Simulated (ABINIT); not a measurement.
# Phonons of BAs

BAs (space group F4̄3m, No. 216), with a = 4.732 Å. The phonons were computed with LDA in ABINIT by density-functional perturbation theory on 4 × 4 × 4 wavevectors (a plane-wave cutoff of 925 eV and 8 × 8 × 8 k-points), at the computed lattice constants. Acoustic and optical branches have colours of their own. The density of states is smoothed a little.

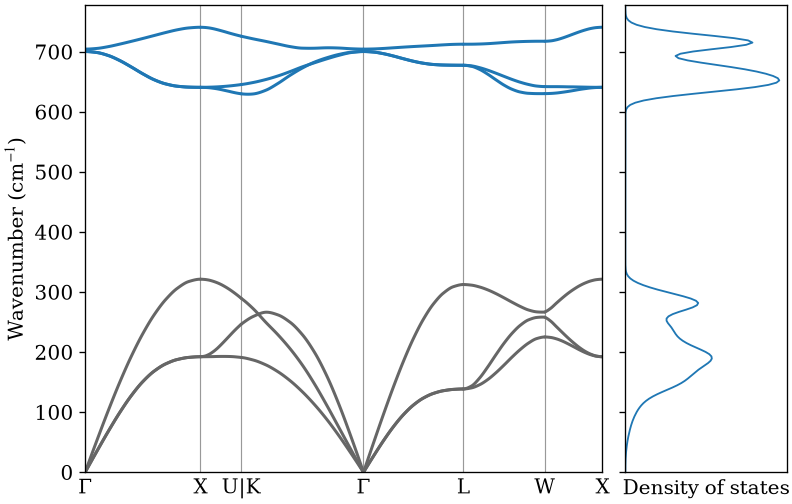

Between 322 and 630 cm⁻¹ there are no modes; this gap parts the acoustic from the optical branches. Half of the modes lie below 322 cm⁻¹. Along Γ–X, for example, the two lowest branches coincide: they are the transverse acoustic pair, which reaches 192 cm⁻¹ at X.

| point | frequencies (cm⁻¹) |
| --- | --- |
| Γ | 0.0 (3×), 701 (2×), 705 |
| X | 192 (2×), 322, 641 (2×), 741 |
| U, K | 191, 247, 290, 630, 646, 726 |
| L | 139 (2×), 313, 678 (2×), 713 |
| W | 225, 258, 267, 631, 642, 718 |

Wall times in the study that this comes from, which may hold more runs than are used here (ABINIT, LDA, BAs, 2 atoms, k-mesh 8×8×8, cutoff 34 Ha), on shared hosts:

| run | q-mesh | hardware | wall time |
| --- | --- | --- | --- |
| single point | – | 4 MPI ranks of Intel Xeon Platinum 8559C (Emerald Rapids) | 6.3 s |
| phonons by linear response | 4×4×4 | 4 MPI ranks of Intel Xeon Platinum 8559C (Emerald Rapids) | 24 min |
| phonon dispersion | 4×4×4 | 1 thread of Intel Xeon Platinum 8559C (Emerald Rapids) | 0.85 s |

Each time is that of one step. Some steps read the files of earlier runs, which need not all be listed here.
